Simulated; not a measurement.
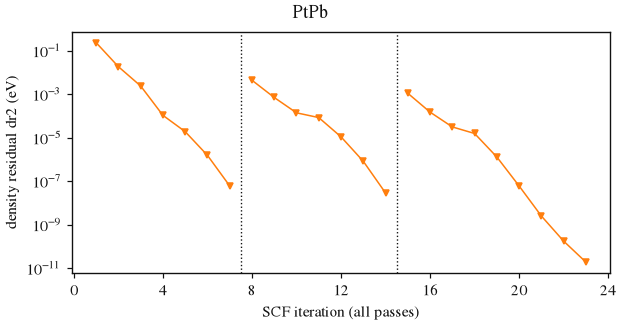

The plot shows the SCF iterations of a calculation: density residual dr2. Each stretch between dotted lines is the SCF of one geometry step of a relaxation. The starting density is a sum of atomic densities corrected by a trained network.

- system: PtPb (P6_3/mmc, 4 atoms in the cell)
- method: unnamed code, DFT r2SCAN, scalar-relativistic, plane waves, PAW; cutoff 500 eV, 18×18×8 k-mesh, Gaussian smearing of 0.1 eV

Did the calculation converge?

It did not finish: the time limit cut it off after 23 iterations in all. There are 3 passes, of 7, 7 and 9 iterations. In pass 3, the residual is still falling at the last step (down to 1.9 × 10⁻¹¹).

Run time: the r2SCAN cell relaxation behind this was stopped at its time limit after 8.7 min of wall time on one thread of Arm Neoverse V2. Shared host; development build.
